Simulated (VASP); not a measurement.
# A VASP study of H3CF (r2SCAN): structure first, properties next, part 6 of 7

Wanted: the relaxed cell of H3CF and its properties. The start is a cell from a database of measured crystal structures.

VASP 6.6.1; r2SCAN; plane waves and PAW (H, C, F).

So far, gap on the k-mesh (eV): step 2 (relaxing cell and atoms (r2SCAN)) 7.68; step 3 (second relaxation) 7.68; step 6 (total and projected DOS (r2SCAN)) 7.70.

## Step 7: Field gradients at the nuclei (r2SCAN) (continued)

Electric field gradients, by row:

```
atom  Vxx (V/Å²)  Vyy (V/Å²)  Vzz (V/Å²)  asymmetry
  H1      -14.99      -12.16       27.15      0.104
  H2      -14.99      -12.16       27.15      0.104
  H3      -14.99      -12.16       27.15      0.104
  H4      -14.99      -12.16       27.15      0.104
  H5      -15.16       -12.5       27.66      0.096
  H6      -15.16       -12.5       27.66      0.096
  H7      -15.16       -12.5       27.66      0.096
  H8      -15.16       -12.5       27.66      0.096
  H9      -15.03      -12.22       27.25      0.103
 H10      -15.03      -12.22       27.25      0.103
 H11      -15.03      -12.22       27.25      0.103
 H12      -15.03      -12.22       27.25      0.103
 C13      -35.42      -33.67       69.09      0.025
 C14      -35.42      -33.67       69.09      0.025
 C15      -35.42      -33.67       69.09      0.025
 C16      -35.42      -33.67       69.09      0.025
 F17      -144.6      -141.9       286.5      0.009
 F18      -144.6      -141.9       286.5      0.009
 F19      -144.6      -141.9       286.5      0.009
 F20      -144.6      -141.9       286.5      0.009
```

The largest gradient, 286.47 V/Å², sits on F17 and like sites; the stable nuclei of F have no quadrupole moment in their ground state, so NMR and NQR don't see it.

## Step 8: Volume scan with r2SCAN

An equation of state needs energies on both sides of the minimum, all on one mesh and cutoff.

Contents of INCAR:

```
SYSTEM = H3CF
PREC = Accurate
ENCUT = 520
EDIFF = 1E-06
NELM = 100
ISMEAR = 0
SIGMA = 0.05
LREAL = .FALSE.
ALGO = Normal
METAGGA = R2SCAN
LASPH = .TRUE.
NBANDS = 48
LORBIT = 11
LWAVE = .FALSE.
LCHARG = .FALSE.
KPAR = 8
ISIF = 2
```

Contents of POSCAR:

```
H3CF
1.0
    3.8136928218      0.0000000000      0.0017259043
    0.0000000000      7.2362614897      0.0000000000
   -2.5386484265      0.0000000000      6.0588038801
H C F
12 4 4
Direct
    0.1560159620      0.6734266924      0.3526594678
    0.8439840380      0.1734266924      0.1473405322
    0.8439840380      0.3265733076      0.6473405322
    0.1560159620      0.8265733076      0.8526594678
    0.8833037790      0.6010790024      0.0815406642
    0.1166962210      0.1010790024      0.4184593358
    0.1166962210      0.3989209976      0.9184593358
    0.8833037790      0.8989209976      0.5815406642
    0.7271121073      0.5534600383      0.2954204182
    0.2728878927      0.0534600383      0.2045795818
    0.2728878927      0.4465399617      0.7045795818
    0.7271121073      0.9465399617      0.7954204182
    0.8765492596      0.6482246014      0.2337639533
    0.1234507404      0.1482246014      0.2662360467
    0.1234507404      0.3517753986      0.7662360467
    0.8765492596      0.8517753986      0.7337639533
    0.6795929171      0.8151008828      0.1915790638
    0.3204070829      0.3151008828      0.3084209362
    0.3204070829      0.1848991172      0.8084209362
    0.6795929171      0.6848991172      0.6915790638
```

Contents of KPOINTS:

```
Automatic mesh
0
Gamma
6 3 4
0 0 0
```

Potentials, in the order of the species: H, C and F (PBE family, release 64).

The run is started by

```console
$ mpirun -np 8 vasp_std
```

Log:

```text
[... set-up lines as in an earlier step ...]
 entering main loop
       N       E                     dE             d eps       ncg     rms          rms(c)
DAV:   1     0.241430235336E+03    0.24143E+03   -0.28181E+04  2688   0.107E+03
DAV:   2    -0.106059860542E+03   -0.34749E+03   -0.33502E+03  3312   0.255E+02
DAV:   3    -0.126988197160E+03   -0.20928E+02   -0.20800E+02  3384   0.620E+01
DAV:   4    -0.127185098900E+03   -0.19690E+00   -0.19676E+00  3192   0.688E+00
DAV:   5    -0.127186861129E+03   -0.17622E-02   -0.17621E-02  3256   0.634E-01    0.164E+01
DAV:   6    -0.106447550763E+03    0.20739E+02   -0.40123E+00  2984   0.942E+00    0.977E+00
DAV:   7    -0.105359021806E+03    0.10885E+01   -0.32868E+00  3352   0.821E+00    0.359E+00
DAV:   8    -0.105275566959E+03    0.83455E-01   -0.17031E-01  3096   0.330E+00    0.149E+00
DAV:   9    -0.105287232960E+03   -0.11666E-01   -0.74170E-02  2808   0.161E+00    0.354E-01
DAV:  10    -0.105287914707E+03   -0.68175E-03   -0.50933E-03  3088   0.640E-01    0.129E-01
DAV:  11    -0.105289586179E+03   -0.16715E-02   -0.36099E-03  2792   0.322E-01    0.100E-01
DAV:  12    -0.105289479014E+03    0.10716E-03   -0.49191E-04  3400   0.184E-01    0.166E-02
DAV:  13    -0.105289508135E+03   -0.29121E-04   -0.99746E-05  2888   0.498E-02    0.706E-03
DAV:  14    -0.105289510817E+03   -0.26819E-05   -0.10301E-05  3056   0.233E-02    0.593E-03
DAV:  15    -0.105289510552E+03    0.26500E-06   -0.15078E-06  2304   0.827E-03
   1 F= -.10528951E+03 E0= -.10528951E+03  d E =-.380589E-17
```

The job ended after 2.3 min (8 MPI ranks of AMD EPYC 7R43, shared host; peak memory 3 GiB).

Parts of OUTCAR (step 8):

```text
   ENCUT  =  520.0 eV  38.22 Ry    6.18 a.u.   7.09 13.45 12.21*2*pi/ulx,y,z

   NELECT =      56.0000    total number of electrons

 E-fermi :  -3.4884

 k-point     1 :       0.0000    0.0000    0.0000
  band No.  band energies     occupation
    ...
     24      -4.3817      2.00000
     25      -4.3758      2.00000
     26      -4.0060      2.00000
     27      -3.8697      2.00000
     28      -3.7749      2.00000
     29       4.3350      0.00000
     30       4.4716      0.00000
     31       4.8115      0.00000
     32       6.5007      0.00000
     33       7.5574      0.00000
    ...

  Total        5.5519045      6.9995953      5.1795294      0.0000000      0.0000000      0.3319502
  in kB       53.1891896     67.0585737     49.6217056      0.0000000      0.0000000      3.1801993
  external PRESSURE =      56.6231563 kB  Pullay stress =       0.0000000 kB

 POSITION                                       TOTAL-FORCE (eV/Angst)
 -----------------------------------------------------------------------------------
     -0.30028      4.87309      2.13696         0.595983      0.073559      0.546181
      2.84465      1.25496      0.89416        -0.595983      0.073559     -0.546181
      1.57533      2.36317      3.92357        -0.595983     -0.073559     -0.546181
     -1.56961      5.98130      5.16637         0.595983     -0.073559      0.546181
      3.16165      4.34956      0.49556         0.339044     -0.318345     -0.669204
     -0.61728      0.73143      2.53556        -0.339044     -0.318345      0.669204
     -1.88660      2.88670      5.56497        -0.339044      0.318345      0.669204
      1.89232      6.50483      3.52497         0.339044      0.318345     -0.669204
      2.02301      4.00498      1.79115        -0.496025     -0.568432      0.295088
      0.52135      0.38685      1.23998         0.496025     -0.568432     -0.295088
     -0.74797      3.23128      4.26938         0.496025      0.568432     -0.295088
      0.75369      6.84941      4.82055        -0.496025      0.568432      0.295088
      2.74945      4.69072      1.41784         0.047029     -0.074660      0.015124
     -0.20508      1.07259      1.61329        -0.047029     -0.074660     -0.015124
     -1.47440      2.54554      4.64269        -0.047029      0.074660     -0.015124
      1.48012      6.16367      4.44724         0.047029      0.074660      0.015124
      2.10541      5.89828      1.16191        -0.481343      0.879700     -0.187517
      0.43896      2.28015      1.86921         0.481343      0.879700      0.187517
     -0.83036      1.33798      4.89862         0.481343     -0.879700      0.187517
      0.83608      4.95611      4.19131        -0.481343     -0.879700     -0.187517
 -----------------------------------------------------------------------------------
    total drift:                               -0.000000      0.000000      0.000000

  FREE ENERGIE OF THE ION-ELECTRON SYSTEM (eV)
  ---------------------------------------------------
  free  energy   TOTEN  =      -105.2895105521 eV

  energy  without entropy=     -105.2895105521  energy(sigma->0) =     -105.28951055

[... 3 parts as in an earlier step ...]

[... 13 further parts left out ...]
```

The scan keeps the cell's shape and the fractional positions fixed.

A gap read on the k-mesh alone can miss the band edges.

Numbers from this step:

```yaml
scf_cycles: 15
free_energy_toten: -105.2895 eV
fermi_energy: -3.488 eV
pressure: 5.662 GPa
gap_on_the_k_mesh: 7.845 eV
least_direct_gap_on_the_k_mesh: 7.940 eV
```

Force by atom:

```
atom  x (eV/Å)  y (eV/Å)  z (eV/Å)  size
  H1      0.60      0.07      0.55  0.81
  H2     -0.60      0.07     -0.55  0.81
  H3     -0.60     -0.07     -0.55  0.81
  H4      0.60     -0.07      0.55  0.81
  H5      0.34     -0.32     -0.67  0.81
  H6     -0.34     -0.32      0.67  0.81
  H7     -0.34      0.32      0.67  0.81
  H8      0.34      0.32     -0.67  0.81
  H9     -0.50     -0.57      0.30  0.81
 H10      0.50     -0.57     -0.30  0.81
 H11      0.50      0.57     -0.30  0.81
 H12     -0.50      0.57      0.30  0.81
 C13      0.05     -0.07      0.02  0.09
 C14     -0.05     -0.07     -0.02  0.09
 C15     -0.05      0.07     -0.02  0.09
 C16      0.05      0.07      0.02  0.09
 F17     -0.48      0.88     -0.19  1.02
 F18      0.48      0.88      0.19  1.02
 F19      0.48     -0.88      0.19  1.02
 F20     -0.48     -0.88     -0.19  1.02
```

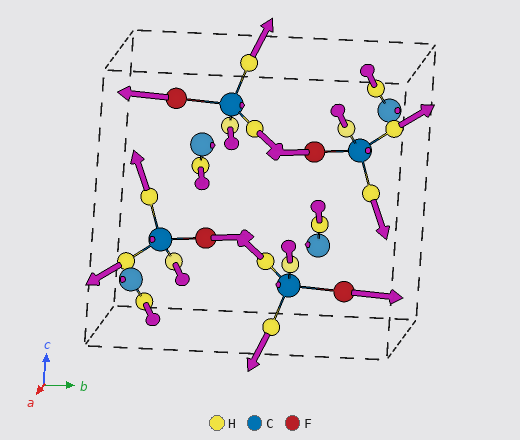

Force as arrows, the longest 1.02 eV/Å. Some periodic images of atoms are drawn too.

The pressure here is 5.66 GPa.

## Step 9: Volume scan with r2SCAN (run 2)

INCAR is that of step 8.

Edit POSCAR of step 8 so:

```diff
@@ -2,5 +2,5 @@
 1.0
-    3.8136928218      0.0000000000      0.0017259043
-    0.0000000000      7.2362614897      0.0000000000
-   -2.5386484265      0.0000000000      6.0588038801
+    3.8405506984      0.0000000000      0.0017380589
+    0.0000000000      7.2872227567      0.0000000000
+   -2.5565268214      0.0000000000      6.1014729189
 H C F
```

KPOINTS is that of step 8.

The run is started by

```console
$ mpirun -np 8 vasp_std
```

Log:

```text
[... set-up lines as in an earlier step ...]
 entering main loop
       N       E                     dE             d eps       ncg     rms          rms(c)
DAV:   1     0.243722240691E+03    0.24372E+03   -0.28029E+04  2688   0.107E+03
DAV:   2    -0.105349862634E+03   -0.34907E+03   -0.33731E+03  3384   0.253E+02
DAV:   3    -0.126885349637E+03   -0.21535E+02   -0.21404E+02  3376   0.623E+01
DAV:   4    -0.127094981855E+03   -0.20963E+00   -0.20949E+00  3152   0.703E+00
DAV:   5    -0.127096953900E+03   -0.19720E-02   -0.19719E-02  3320   0.664E-01    0.162E+01
DAV:   6    -0.106513656089E+03    0.20583E+02   -0.38380E+00  2936   0.915E+00    0.962E+00
DAV:   7    -0.105468408566E+03    0.10452E+01   -0.32717E+00  3328   0.820E+00    0.355E+00
DAV:   8    -0.105385560352E+03    0.82848E-01   -0.17097E-01  3136   0.331E+00    0.150E+00
DAV:   9    -0.105398058965E+03   -0.12499E-01   -0.79311E-02  2816   0.168E+00    0.367E-01
DAV:  10    -0.105398524433E+03   -0.46547E-03   -0.58277E-03  3104   0.677E-01    0.131E-01
DAV:  11    -0.105400310985E+03   -0.17866E-02   -0.38890E-03  2864   0.332E-01    0.104E-01
DAV:  12    -0.105400195956E+03    0.11503E-03   -0.53133E-04  3400   0.191E-01    0.171E-02
DAV:  13    -0.105400228441E+03   -0.32485E-04   -0.11026E-04  2912   0.512E-02    0.705E-03
DAV:  14    -0.105400231632E+03   -0.31909E-05   -0.10938E-05  3104   0.236E-02    0.650E-03
DAV:  15    -0.105400231243E+03    0.38985E-06   -0.17994E-06  2328   0.923E-03
   1 F= -.10540023E+03 E0= -.10540023E+03  d E =-.254298E-12
```

Wall time 2.4 min (8 MPI ranks); peak memory 3.1 GiB.

OUTCAR, selected parts (step 9):

```text
   ENCUT  =  520.0 eV  38.22 Ry    6.18 a.u.   7.14 13.55 12.30*2*pi/ulx,y,z

   NELECT =      56.0000    total number of electrons

 E-fermi :  -3.6503

 k-point     1 :       0.0000    0.0000    0.0000
  band No.  band energies     occupation
    ...
     24      -4.4707      2.00000
     25      -4.4646      2.00000
     26      -4.1076      2.00000
     27      -3.9748      2.00000
     28      -3.8838      2.00000
     29       4.1753      0.00000
     30       4.2962      0.00000
     31       4.5879      0.00000
     32       6.3326      0.00000
     33       7.3673      0.00000
    ...

  Total        3.6063677      4.5477220      3.3624497      0.0000000      0.0000000      0.2279712
  in kB       33.8304679     42.6610865     31.5423320      0.0000000      0.0000000      2.1385427
  external PRESSURE =      36.0112955 kB  Pullay stress =       0.0000000 kB

 POSITION                                       TOTAL-FORCE (eV/Angst)
 -----------------------------------------------------------------------------------
     -0.30240      4.90741      2.15201         0.386939      0.048730      0.355682
      2.86468      1.26380      0.90046        -0.386939      0.048730     -0.355682
      1.58642      2.37981      3.95120        -0.386939     -0.048730     -0.355682
     -1.58066      6.02342      5.20275         0.386939     -0.048730      0.355682
      3.18391      4.38020      0.49905         0.219298     -0.204930     -0.435044
     -0.62162      0.73659      2.55342        -0.219298     -0.204930      0.435044
     -1.89989      2.90703      5.60416        -0.219298      0.204930      0.435044
      1.90565      6.55064      3.54979         0.219298      0.204930     -0.435044
      2.03726      4.03319      1.80376        -0.321340     -0.368618      0.192963
      0.52503      0.38958      1.24871         0.321340     -0.368618     -0.192963
     -0.75324      3.25404      4.29945         0.321340      0.368618     -0.192963
      0.75900      6.89765      4.85450        -0.321340      0.368618      0.192963
      2.76881      4.72376      1.42783         0.030198     -0.044240      0.007390
     -0.20652      1.08015      1.62465        -0.030198     -0.044240     -0.007390
     -1.48478      2.56347      4.67538        -0.030198      0.044240     -0.007390
      1.49054      6.20708      4.47856         0.030198      0.044240      0.007390
      2.12023      5.93982      1.17010        -0.308623      0.564913     -0.118253
      0.44205      2.29621      1.88238         0.308623      0.564913      0.118253
     -0.83621      1.34740      4.93312         0.308623     -0.564913      0.118253
      0.84197      4.99101      4.22083        -0.308623     -0.564913     -0.118253
 -----------------------------------------------------------------------------------
    total drift:                               -0.000000     -0.000000      0.000000

  FREE ENERGIE OF THE ION-ELECTRON SYSTEM (eV)
  ---------------------------------------------------
  free  energy   TOTEN  =      -105.4002312426 eV

  energy  without entropy=     -105.4002312426  energy(sigma->0) =     -105.40023124

[... 4 parts as in an earlier step ...]

[... 12 further parts left out ...]
```

Numbers from this step:

```
free energy (TOTEN)            : -105.4002 eV
Fermi energy                   : -3.650 eV
pressure                       : 3.601 GPa
gap on the k-mesh              : 7.788 eV
least direct gap on the k-mesh : 7.880 eV
```

Force by atom:

```
atom  x (eV/Å)  y (eV/Å)  z (eV/Å)   size
  H1     0.387     0.049     0.356  0.528
  H2    -0.387     0.049    -0.356  0.528
  H3    -0.387    -0.049    -0.356  0.528
  H4     0.387    -0.049     0.356  0.528
  H5     0.219    -0.205    -0.435  0.529
  H6    -0.219    -0.205     0.435  0.529
  H7    -0.219     0.205     0.435  0.529
  H8     0.219     0.205    -0.435  0.529
  H9    -0.321    -0.369     0.193  0.526
 H10     0.321    -0.369    -0.193  0.526
 H11     0.321     0.369    -0.193  0.526
 H12    -0.321     0.369     0.193  0.526
 C13     0.030    -0.044     0.007  0.054
 C14    -0.030    -0.044    -0.007  0.054
 C15    -0.030     0.044    -0.007  0.054
 C16     0.030     0.044     0.007  0.054
 F17    -0.309     0.565    -0.118  0.654
 F18     0.309     0.565     0.118  0.654
 F19     0.309    -0.565     0.118  0.654
 F20    -0.309    -0.565    -0.118  0.654
```

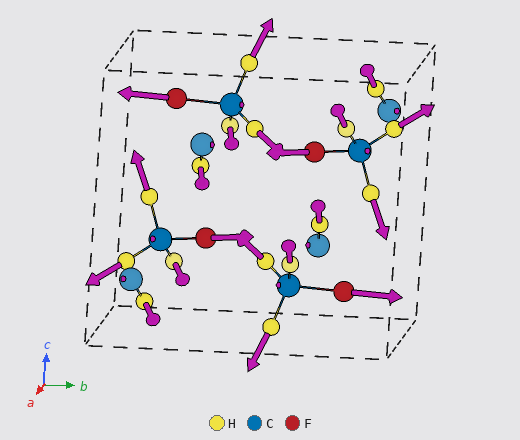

Force as arrows, the longest 0.654 eV/Å. Some periodic images of atoms are drawn too.

The pressure falls from 5.66 to 3.60 GPa.

## Step 10: Volume scan with r2SCAN (run 3)

INCAR is that of step 9.

Edit POSCAR of step 9 so:

```diff
@@ -2,5 +2,5 @@
 1.0
-    3.8405506984      0.0000000000      0.0017380589
-    0.0000000000      7.2872227567      0.0000000000
-   -2.5565268214      0.0000000000      6.1014729189
+    3.8670380919      0.0000000000      0.0017500459
+    0.0000000000      7.3374810536      0.0000000000
+   -2.5741585980      0.0000000000      6.1435533722
 H C F
```

KPOINTS is that of step 9.

The run is started by

```console
$ mpirun -np 8 vasp_std
```

Log:

```text
[... set-up lines as in an earlier step ...]
 entering main loop
       N       E                     dE             d eps       ncg     rms          rms(c)
DAV:   1     0.245592301188E+03    0.24559E+03   -0.27907E+04  2688   0.107E+03
DAV:   2    -0.104830504390E+03   -0.35042E+03   -0.33884E+03  3408   0.252E+02
DAV:   3    -0.126762525969E+03   -0.21932E+02   -0.21794E+02  3384   0.625E+01
DAV:   4    -0.126973221095E+03   -0.21070E+00   -0.21055E+00  3152   0.703E+00
[...]
DAV:  13    -0.105467203077E+03   -0.36157E-04   -0.12116E-04  2880   0.527E-02    0.700E-03
DAV:  14    -0.105467206804E+03   -0.37269E-05   -0.11301E-05  3072   0.236E-02    0.697E-03
DAV:  15    -0.105467206294E+03    0.51073E-06   -0.21743E-06  2512   0.101E-02
   1 F= -.10546721E+03 E0= -.10546721E+03  d E =-.189075E-21
```

It took 2.4 min on 8 MPI ranks; peak memory 3.2 GiB; 19 min of CPU time.

OUTCAR, selected parts (step 10):

```text
  Total        1.7526778      2.2218443      1.6256521      0.0000000      0.0000000      0.1329910
  in kB       16.1059094     20.4172282     14.9386301      0.0000000      0.0000000      1.2220958
  external PRESSURE =      17.1539225 kB  Pullay stress =       0.0000000 kB

 POSITION                                       TOTAL-FORCE (eV/Angst)
 -----------------------------------------------------------------------------------
     -0.30448      4.94126      2.16686         0.188843      0.025227      0.175108
      2.88444      1.27252      0.90667        -0.188843      0.025227     -0.175108
      1.59736      2.39623      3.97845        -0.188843     -0.025227     -0.175108
     -1.59156      6.06497      5.23863         0.188843     -0.025227      0.175108
      3.20587      4.41041      0.50250         0.105832     -0.097475     -0.213178
     -0.62591      0.74167      2.57103        -0.105832     -0.097475      0.213178
     -1.91299      2.92708      5.64281        -0.105832      0.097475      0.213178
      1.91879      6.59582      3.57427         0.105832      0.097475     -0.213178
      2.05131      4.06100      1.81620        -0.155746     -0.179267      0.096276
      0.52865      0.39226      1.25732         0.155746     -0.179267     -0.096276
     -0.75843      3.27648      4.32910         0.155746      0.179267     -0.096276
      0.76423      6.94522      4.88798        -0.155746      0.179267      0.096276
      2.78790      4.75634      1.43768         0.016847     -0.020208      0.001236
     -0.20795      1.08760      1.63585        -0.016847     -0.020208     -0.001236
[...]
-----------------------------------------------------------------------------------
    total drift:                               -0.000000      0.000000      0.000000

  FREE ENERGIE OF THE ION-ELECTRON SYSTEM (eV)
  ---------------------------------------------------
  free  energy   TOTEN  =      -105.4672062936 eV

  energy  without entropy=     -105.4672062936  energy(sigma->0) =     -105.46720629

[... 1 part as in an earlier step ...]

[... 2 further parts left out ...]
[key lines of the parts left out:]
E-fermi :  -3.6609
```

The pressure falls from 3.60 to 1.72 GPa.

The run ends at a pressure of 1.72 GPa, with forces up to 0.32 eV/Å.

## Step 11: Volume scan with r2SCAN (run 4)

INCAR is that of step 10.

Edit POSCAR of step 10 so:

```diff
@@ -2,5 +2,5 @@
 1.0
-    3.8670380919      0.0000000000      0.0017500459
-    0.0000000000      7.3374810536      0.0000000000
-   -2.5741585980      0.0000000000      6.1435533722
+    3.8931675203      0.0000000000      0.0017618709
+    0.0000000000      7.3870601322      0.0000000000
+   -2.5915520891      0.0000000000      6.1850651272
 H C F
```

KPOINTS is that of step 10.

The run is started by

```console
$ mpirun -np 8 vasp_std
```

Log:

```text
[... set-up lines as in an earlier step ...]
 entering main loop
       N       E                     dE             d eps       ncg     rms          rms(c)
[... 15 cycles as in an earlier step ...]
   1 F= -.10549367E+03 E0= -.10549367E+03  d E =-.731371E-16
```

Run time: 2.4 min. Hardware: 8 MPI ranks; peak memory 3.2 GiB.

OUTCAR, selected parts (step 11):

```text
[... 6 parts as in an earlier step ...]

[... 1 further part left out ...]
[key lines of the parts left out:]
E-fermi :  -3.8133
```

The pressure falls from 1.72 to -0.01 GPa.

The run ends at a pressure of -0.01 GPa, with forces up to 0.0078 eV/Å.

(Continued in part 7 of 7.)

[Lines on the potential files, build, host, timing and source positions are cut from VASP's logs without a mark.]

[Logs are printed without paths, hosts, clocks, repeated set-up lines and the standing remarks that a program may print on its own settings, such as how far it seeks lower states.]

[Hosts, paths, dates, database ids (printed as entryN), source tags and the programs' standing remarks are cut or masked in the printed files.]

[A measured line is paired with the nearest computed mode of its activity, which favours agreement.]

[In band tables of VASP the shares of atoms and orbitals are scaled to a sum of 1 inside the atoms' spheres.]
